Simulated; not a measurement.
## Single-point calculation, with input and output: TaNH₃SClO

TaNH₃SClO, computed with RKS revPBE-d3bjatm/x2c-TZVPPall.

Some settings of this run were made unusual or wrong on purpose. The geometry comes from this level: PBE0-D4/def2-TZVP. Figures and captions count atoms from 1; the log counts them from 0 in places.

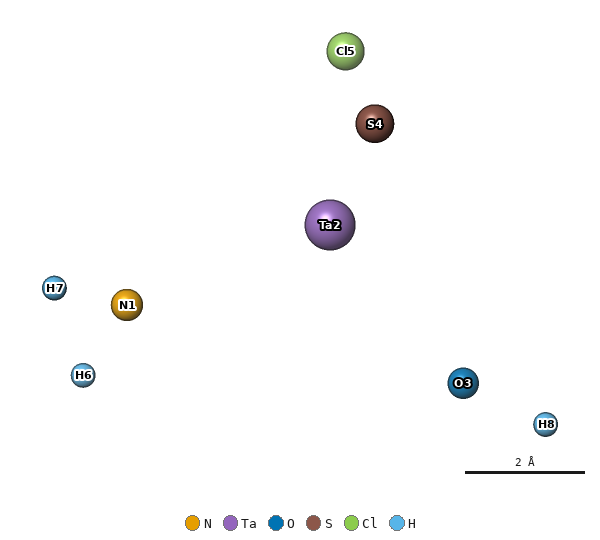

The structure (ball-and-stick view, seen on its broad side; atoms are numbered from 1 in the order of the input). Sticks are drawn by distance; a stretched bond gets none, so the picture shows separate pieces.

### Input file
```yaml
crystal:
  periodic: [false, false, false]
  atoms:
    - {symbol: N, position_ang: [-1.545491, 2.330176, -0.118197]}
    - {symbol: Ta, position_ang: [0.839455, -0.426636, 0.484845]}
    - {symbol: O, position_ang: [0.627523, -2.742299, -2.215915]}
    - {symbol: S, position_ang: [-0.266548, -2.120719, 4.024399]}
    - {symbol: Cl, position_ang: [4.908709, 1.132716, 0.683473]}
    - {symbol: H, position_ang: [-1.691320, 3.246106, -1.789298]}
    - {symbol: H, position_ang: [-2.853389, 2.961445, 1.116576]}
    - {symbol: H, position_ang: [0.155485, -4.488691, -2.291332]}
basis:
  gaussian: {orbitals: x2c-TZVPPall}
hamiltonian: {xc: {name: revPBE}, dispersion: d3bjatm}
scf: {lower_state_search: full}
output: {forces: true}
```

Run on 4 threads of Arm Neoverse V2, 23 GiB of memory available, shared host.

Run as:
```bash
dft run in.yaml --threads 4 --pin off --events-out ev --progress --plain --max-ram 10444MiB
```

### Log
```
Functional definition: revPBE
  name "revPBE"
  cite "Zhang & Yang, Phys. Rev. Lett. 80, 890 (1998) doi:10.1103/PhysRevLett.80.890"
  cite "Perdew, Burke & Ernzerhof, Phys. Rev. Lett. 77, 3865 (1996) doi:10.1103/PhysRevLett.77.3865"
  parameter kappa = 1.245
  parameter beta = 0.06672455060314922
  exchange = pbe_x(kappa = kappa, mu = beta*pi^2/3)
  correlation = pbe_c(beta = beta)
1894 factors; their error is unknown
mean field evaluation 1: about -451599.8789 eV, gradient 1.5e2 eV
mean field evaluation 2: about -449870.7145 eV, gradient 7.4e2 eV
mean field evaluation 4: about -450934.3441 eV, gradient 4.5e2 eV
mean field evaluation 8: about -451679.3941 eV, gradient 8.2e1 eV
mean field evaluation 16: about -451690.8063 eV, gradient 9.5e-2 eV
mean field evaluation 32: about -451690.7849 eV, gradient 2.3e-6 eV
mean field evaluation 64: about -451686.9562 eV, gradient 3.4e1 eV
mean field evaluation 96: about -451669.9295 eV, gradient 6.5e1 eV
mean field evaluation 128: about -451689.7612 eV, gradient 1.3e1 eV
mean field evaluation 160: about -451690.2956 eV, gradient 3.1e0 eV
mean field evaluation 192: about -451690.6554 eV, gradient 1.0e-1 eV
mean field evaluation 224: about -451660.9579 eV, gradient 9.7e1 eV
mean field evaluation 256: about -451682.6773 eV, gradient 2.4e1 eV
mean field evaluation 288: about -451686.5610 eV, gradient 1.5e1 eV
mean field evaluation 320: about -451690.3759 eV, gradient 3.7e0 eV
mean field evaluation 352: about -451690.7978 eV, gradient 4.9e-1 eV
mean field -451690.78486974 eV, -16599.3301769524 hartree, gradient 2.3e-6 eV, S^2 0.000000; 14 other end points of the search recorded, 0 dependent functions left out
the calculation of the forces begins
reference -451690.78496287 eV, -16599.3301803751 hartree; 62, 62 occupied and 223, 223 virtual orbitals, 1894 factors
Total energy: -451691.09171501 eV, -16599.3414533083 hartree
Relativity: scalar
Atom 0 at    -1.545491     2.330176    -0.118197 Å, force    -1.445440     2.096913    -0.388112 eV/Å
Atom 1 at     0.839455    -0.426636     0.484845 Å, force    -0.438101    -0.746359     0.176901 eV/Å
Atom 2 at     0.627523    -2.742299    -2.215915 Å, force    -0.884923    -2.889570     0.557576 eV/Å
Atom 3 at    -0.266548    -2.120719     4.024399 Å, force     0.396538     0.604821    -1.261365 eV/Å
Atom 4 at     4.908709     1.132716     0.683473 Å, force    -0.720631    -0.250042    -0.035666 eV/Å
Atom 5 at    -1.691320     3.246106    -1.789298 Å, force    -0.054328    -1.584715     3.011552 eV/Å
Atom 6 at    -2.853389     2.961445     1.116576 Å, force     2.139796    -1.059095    -2.444802 eV/Å
Atom 7 at     0.155485    -4.488691    -2.291332 Å, force     1.007089     3.828046     0.383915 eV/Å
Dipole moment:    -1.062797    -0.055211    -0.123654 e Å
```

### What the run reported

- outcome: converged
- total energy: −451691.0917 eV
- mean-field energy: −451690.7850 eV
- dispersion energy: −0.3068 eV
- SCF solution under orbital rotations: stable
- largest force (length of the vector): 3.977 eV/Å
- dipole moment: 5.15 D
- wall time: 54 s (CPU time 3.3 min)
- peak memory: 0.86 GiB

A setting was made wrong on purpose: the coordinates are scaled as if typed in the wrong unit. The run converged all the same; its numbers are those of the faulty input and shouldn't be used.
